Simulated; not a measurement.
# square MgCl₂ monolayer stretched by 2 %: density of states by element and shell

Square MgCl₂ monolayer stretched by 2 %, a = 4.012 Å in the plane. A PBEsol calculation by the program (a plane-wave cutoff of 420 eV and 8 × 8 × 1 k-points). The curves are smoothed (Gaussian, σ = 0.12 eV). Zero is the top of the valence band. Much of the empty weight without a curve is what the projection leaves unassigned; the run counts them as Mg 3p, though other empty shells have a part in them.

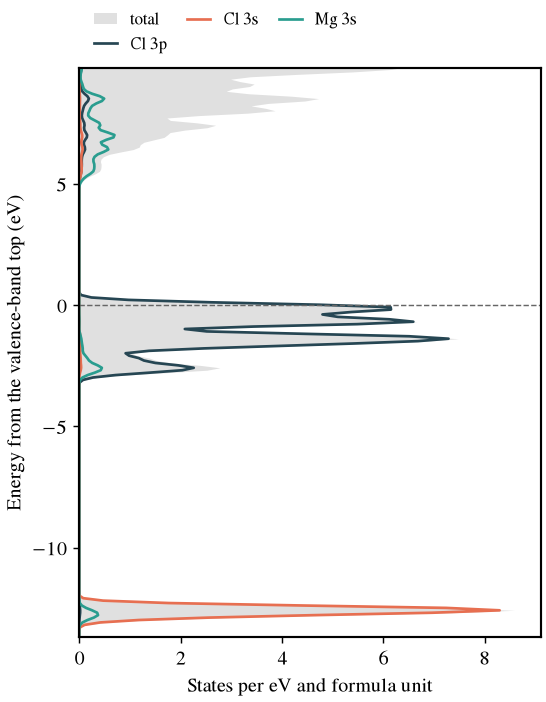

At the top of the valence band, within 1 eV of its edge, the states are Cl 3p alone. The gap is 5.2 eV wide. The highest peak of filled states in the plot, at about −12.6 eV, is nearly all Cl 3s (95 %).

PBEsol as a rule gives too small a gap.

Measured cost: 6.7 s on 4 threads of Arm Neoverse V2, shared host (SCF, states at listed k-points and DOS, PBEsol, MgCl2, 3 atoms, k-mesh 8×8×1, cutoff 420 eV).
